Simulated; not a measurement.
Geometry relaxation, with input and output: BF₄ (charge −1)

The run: geometry relaxation of BF₄, charge −1. Method and program: RKS PBE0-D4/def2-TZVPD.

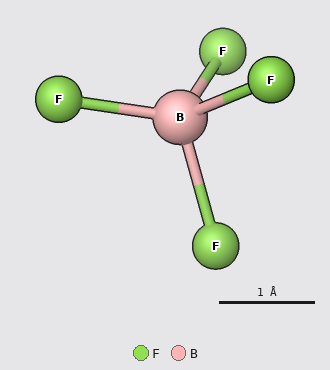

**Figure 1.** The input geometry (ball-and-stick view, seen at a tilt).

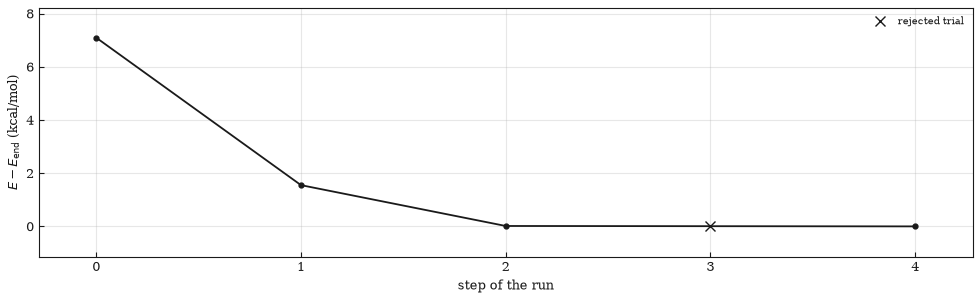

**Figure 2.** Progress of the relaxation, step by step (the first geometry is step 0 here and step 1 in the log).

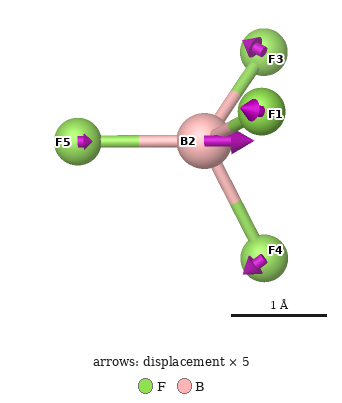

**Figure 3.** The starting structure with the displacements as pink arrows, magnified 5 times (ball-and-stick view, seen at a tilt). The two geometries are laid on each other by the best rigid fit. The atom that moves furthest after the best rigid fit is B2 (0.11 Å). By element the largest moves are B 0.11 Å, F 0.06 Å. Distances before and after: B2–F5 1.332 → 1.406 Å, B2–F3 1.432 → 1.406 Å. Among the angles that change: F1–B2–F3 102.6° → 109.5°, F1–B2–F5 115.7° → 109.5°. The energy falls by 7.10 kcal/mol in 4 geometry steps. Largest force component: 4.6 eV/Å at the start, 0.00049 eV/Å at the end. The line search rejected the trial step at point 3 (counted from 0) and went back. (Atoms are counted from 1 in the order of the input.)

The input and output of the run follow.

## Input
```yaml
crystal:
  periodic: [false, false, false]
  atoms:
    - {symbol: F, position_ang: [0.751470, 1.051184, -0.177474]}
    - {symbol: B, position_ang: [-0.002826, -0.002985, 0.430918]}
    - {symbol: F, position_ang: [-1.283234, 0.126030, -0.196872]}
    - {symbol: F, position_ang: [0.535408, -1.173530, -0.193771]}
    - {symbol: F, position_ang: [-0.011455, -0.011846, 1.762665]}
basis:
  gaussian: {orbitals: def2-TZVPD}
total_charge: -1
hamiltonian: {xc: pbe0, dispersion: d4}
relax: {f_tol: 0.005, max_steps: 200}
```

Run as:
```bash
dft run in.yaml --threads 4 --pin off --events-out ev --progress --plain --max-ram 9574MiB
```

## Log
```
Functional definition: PBE0
  name "PBE0"
  cite "Adamo & Barone, J. Chem. Phys. 110, 6158 (1999) doi:10.1063/1.478522"
  cite "Perdew, Burke & Ernzerhof, Phys. Rev. Lett. 77, 3865 (1996) doi:10.1103/PhysRevLett.77.3865"
  parent pbe
  parameter a = 0.25
  parameter kappa = 0.804
  parameter beta = 0.06672455060314922
  exchange = (1 - a)*pbe_x(kappa = kappa, mu = beta*pi^2/3) + a*exact_x
  correlation = pbe_c(beta = beta)
953 factors; their error is unknown
mean field evaluation 1: about -11545.4117 eV, gradient 1.8e1 eV
mean field evaluation 2: about -11545.2773 eV, gradient 2.2e1 eV
mean field evaluation 4: about -11545.9012 eV, gradient 7.1e-1 eV
mean field evaluation 8: about -11545.9342 eV, gradient 1.6e-2 eV
mean field -11545.93423341 eV, -424.3052569624 hartree, gradient 2.7e-5 eV, S^2 0.000000; 0 other end points of the search recorded, 0 dependent functions left out
the calculation of the forces begins
reference -11545.93427386 eV, -424.3052584491 hartree; 21, 21 occupied and 176, 176 virtual orbitals, 953 factors
relax step   1: F+E_penalty+E_count = -11545.99142573 eV  Δ(F+E_penalty+E_count) = +0.000e0 eV  max|allowed force component| = 4.645e0 eV/Å  Δτ_max = 0.0000 Å  (24 SCF iters, accepted)
these checks for a lower state are left out or cut short: starts, cluster_reference, orbital_swaps, neighbouring_geometries, increment
953 factors; their error is unknown
mean field evaluation 16: about -11546.1424 eV, gradient 1.4e-1 eV
mean field -11546.17469343 eV, -424.3140937052 hartree, gradient 2.7e-5 eV, S^2 0.000000; 0 other end points of the search recorded, 0 dependent functions left out
the calculation of the forces begins
reference -11546.17473429 eV, -424.3140952069 hartree; 21, 21 occupied and 176, 176 virtual orbitals, 953 factors
relax step   2: F+E_penalty+E_count = -11546.23183517 eV  Δ(F+E_penalty+E_count) = -2.404e-1 eV  max|allowed force component| = 2.444e0 eV/Å  Δτ_max = 0.0599 Å  (28 SCF iters, accepted)
these checks for a lower state are left out or cut short: starts, cluster_reference, orbital_swaps, neighbouring_geometries, increment
953 factors; their error is unknown
mean field -11546.24123662 eV, -424.3165391223 hartree, gradient 1.4e-5 eV, S^2 0.000000; 0 other end points of the search recorded, 0 dependent functions left out
the calculation of the forces begins
reference -11546.24127749 eV, -424.3165406244 hartree; 21, 21 occupied and 176, 176 virtual orbitals, 953 factors
relax step   3: F+E_penalty+E_count = -11546.29842710 eV  Δ(F+E_penalty+E_count) = -6.659e-2 eV  max|allowed force component| = 1.287e-1 eV/Å  Δτ_max = 0.0455 Å  (28 SCF iters, accepted)
these checks for a lower state are left out or cut short: starts, cluster_reference, orbital_swaps, neighbouring_geometries, increment
953 factors; their error is unknown
mean field evaluation 32: about -11546.2410 eV, gradient 3.1e-5 eV
mean field -11546.24099133 eV, -424.3165301080 hartree, gradient 1.4e-5 eV, S^2 0.000000; 0 other end points of the search recorded, 0 dependent functions left out
the calculation of the forces begins
reference -11546.24103228 eV, -424.3165316130 hartree; 21, 21 occupied and 176, 176 virtual orbitals, 953 factors
relax step   4: F+E_penalty+E_count = -11546.29813151 eV  Δ(F+E_penalty+E_count) = +2.956e-4 eV  max|allowed force component| = 1.379e-1 eV/Å  Δτ_max = 0.0064 Å  (28 SCF iters, rejected (line search))
these checks for a lower state are left out or cut short: starts, cluster_reference, orbital_swaps, neighbouring_geometries, increment
953 factors; their error is unknown
mean field -11546.24193241 eV, -424.3165646922 hartree, gradient 1.4e-5 eV, S^2 0.000000; 0 other end points of the search recorded, 0 dependent functions left out
the calculation of the forces begins
reference -11546.24197332 eV, -424.3165661956 hartree; 21, 21 occupied and 176, 176 virtual orbitals, 953 factors
relax step   5: F+E_penalty+E_count = -11546.29910037 eV  Δ(F+E_penalty+E_count) = -6.733e-4 eV  max|allowed force component| = 4.895e-4 eV/Å  Δτ_max = 0.0030 Å  (28 SCF iters, accepted)
953 factors; their error is unknown
mean field -11546.24193241 eV, -424.3165646922 hartree, gradient 3.0e-5 eV, S^2 0.000000; 1 other end points of the search recorded, 0 dependent functions left out
the calculation of the forces begins
reference -11546.24197332 eV, -424.3165661956 hartree; 21, 21 occupied and 176, 176 virtual orbitals, 953 factors
Total energy: -11546.29914128 eV, -424.3186670792 hartree
Atom 0 at     0.771443     1.079238    -0.131256 Å, force     0.000182     0.000252    -0.000089 eV/Å
Atom 1 at    -0.002127    -0.002228     0.325094 Å, force     0.000009     0.000012    -0.000240 eV/Å
Atom 2 at    -1.318240     0.129076    -0.151187 Å, force    -0.000322     0.000040    -0.000080 eV/Å
Atom 3 at     0.549535    -1.205594    -0.148003 Å, force     0.000143    -0.000291    -0.000081 eV/Å
Atom 4 at    -0.011248    -0.011640     1.730819 Å, force    -0.000011    -0.000012     0.000489 eV/Å
Dipole moment:     0.000002     0.000003    -0.000000 e Å
```

## Trajectory as extended XYZ (Å, eV, eV/Å), 5 frames, from step=1 to step=5
```
5
Properties=species:S:1:pos:R:3:forces:R:3 step=1 energy=-11545.99143
F     0.7515    1.0512   -0.1775    0.2087   0.2945   1.0830
B    -0.0028   -0.0030    0.4309    0.0305   0.0329  -4.6450
F    -1.2832    0.1260   -0.1969   -0.3769   0.0284   1.0772
F     0.5354   -1.1735   -0.1938    0.1469  -0.3461   1.0780
F    -0.0115   -0.0118    1.7627   -0.0092  -0.0097   1.4068
5
Properties=species:S:1:pos:R:3:forces:R:3 step=2 energy=-11546.23184
F     0.7728    1.0811   -0.1444   -0.1865  -0.2599   0.4381
B    -0.0024   -0.0026    0.3711    0.0161   0.0174  -2.4440
F    -1.3204    0.1294   -0.1644    0.3107  -0.0334   0.4427
F     0.5505   -1.2075   -0.1612   -0.1331   0.2835   0.4419
F    -0.0112   -0.0116    1.7244   -0.0073  -0.0076   1.1213
5
Properties=species:S:1:pos:R:3:forces:R:3 step=3 energy=-11546.29843
F     0.7699    1.0771   -0.1304    0.0627   0.0876  -0.0341
B    -0.0021   -0.0022    0.3256    0.0002   0.0002  -0.0234
F    -1.3156    0.1288   -0.1503   -0.1067   0.0106  -0.0358
F     0.5484   -1.2032   -0.1471    0.0447  -0.0976  -0.0355
F    -0.0112   -0.0116    1.7278   -0.0008  -0.0008   0.1287
5
Properties=species:S:1:pos:R:3:forces:R:3 step=4 energy=-11546.29813 accepted=F
F     0.7734    1.0819   -0.1324   -0.0769  -0.1075   0.0453
B    -0.0021   -0.0022    0.3251    0.0000   0.0000  -0.0017
F    -1.3215    0.1294   -0.1524    0.1308  -0.0130   0.0473
F     0.5509   -1.2086   -0.1492   -0.0548   0.1195   0.0470
F    -0.0113   -0.0117    1.7343    0.0009   0.0009  -0.1379
5
Properties=species:S:1:pos:R:3:forces:R:3 step=5 energy=-11546.29910
F     0.7714    1.0792   -0.1313    0.0002   0.0003  -0.0001
B    -0.0021   -0.0022    0.3251    0.0000   0.0000  -0.0002
F    -1.3182    0.1291   -0.1512   -0.0003   0.0000  -0.0001
F     0.5495   -1.2056   -0.1480    0.0001  -0.0003  -0.0001
F    -0.0112   -0.0116    1.7308    0.0000   0.0000   0.0005
```

## Results in brief

```csv
quantity,value
outcome,converged
total energy,−11546.2991 eV
mean-field energy,−11546.2420 eV
dispersion energy,−0.0572 eV
SCF solution under orbital rotations,stable
largest force (length of the vector) at the end,under 0.001 eV/Å
hardware,"4 threads of Arm Neoverse V2, 23 GiB of memory available, shared host"
wall time,11 s (CPU time 38 s)
peak memory,0.44 GiB
```
